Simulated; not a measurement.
# How the field shapes the ²⁷Al line of Al₂O₃

Corundum (Al₂O₃) in the trigonal space group R3̄c. The field gradients at the nuclei come from a PBE calculation by the program. ²⁷Al has spin 5/2. Drawn is its central transition under fast spinning, to second order in the quadrupolar coupling, with 0.25 ppm of broadening; dotted lines mark the isotropic shift.

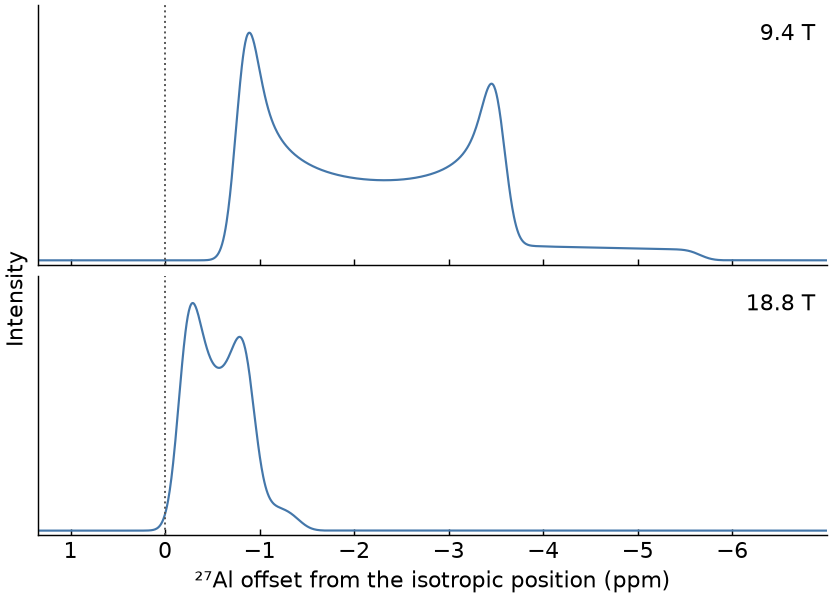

```
site               neighbours  atoms in the computed cell  C_Q (MHz)     η
  Al  six O at 1.85 to 1.97 Å                           4       2.03  0.00
```

One site gives one such line: its steps and horns come from crystallites in all orientations, not from several sites. The second-order effect pulls the line to the right of its isotropic position, the centre of gravity of Al by 2.3 ppm at 9.4 T and by 0.6 ppm at 18.8 T. In ppm it falls with the square of the field, so the width shrinks by the same factor, 4.0. Measured: C_Q = 2.38 MHz, against 2.03 MHz here, in “\it Ab initio 27Al NMR chemical shifts and quadrupolar parameters for Al2O3 phases and their precursors” (2011, arXiv:1110.0231), which quotes earlier work.

Run time: 1.2 s on 8 threads of Arm Neoverse V1, shared host (SCF and fields at the nuclei, PBE, Al2O3, 10 atoms, k-mesh 4×4×4, cutoff 420 eV).
